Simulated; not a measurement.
# Neighbours in Al₂Cu, shell by shell

Al₂Cu, cubic, space group Fm3̄m (No. 225), a = 5.735 Å. The picture shows the structure after relaxing cell and atoms with r²SCAN.

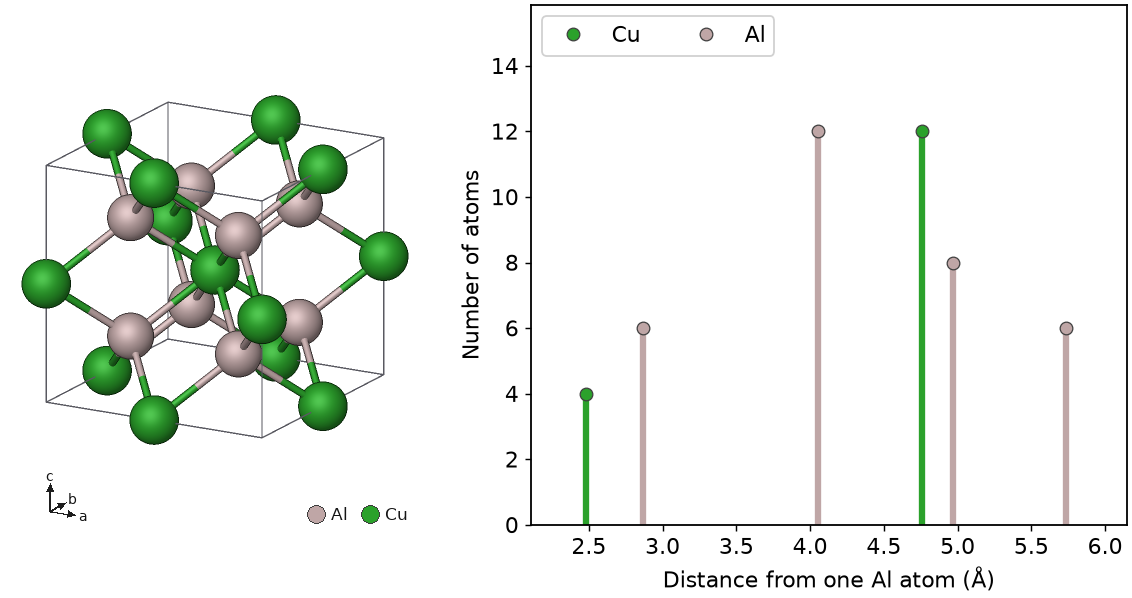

Counting outward from one Al, the atoms come in shells: 4 Cu at 2.48 Å, 6 Al at 2.87 Å, 12 Al at 4.06 Å and 12 Cu at 4.76 Å. These are the distances at which a pair distribution function of the crystal peaks. The nearest other Al atoms lie 2.87 Å away, 1.15 times as far as the first shell.

| distance (Å) | element | atoms |
| --- | --- | --- |
| 2.484 | Cu | 4 |
| 2.868 | Al | 6 |
| 4.056 | Al | 12 |
| 4.756 | Cu | 12 |
| 4.967 | Al | 8 |
| 5.735 | Al | 6 |

The run says nothing on whether this crystal structure is the stable one.

Run time: 22 s on 4 threads of Arm Neoverse V1, shared host (cell relaxation, r2SCAN, Al2Cu, 3 atoms, k-mesh 13×13×13, cutoff 500 eV).
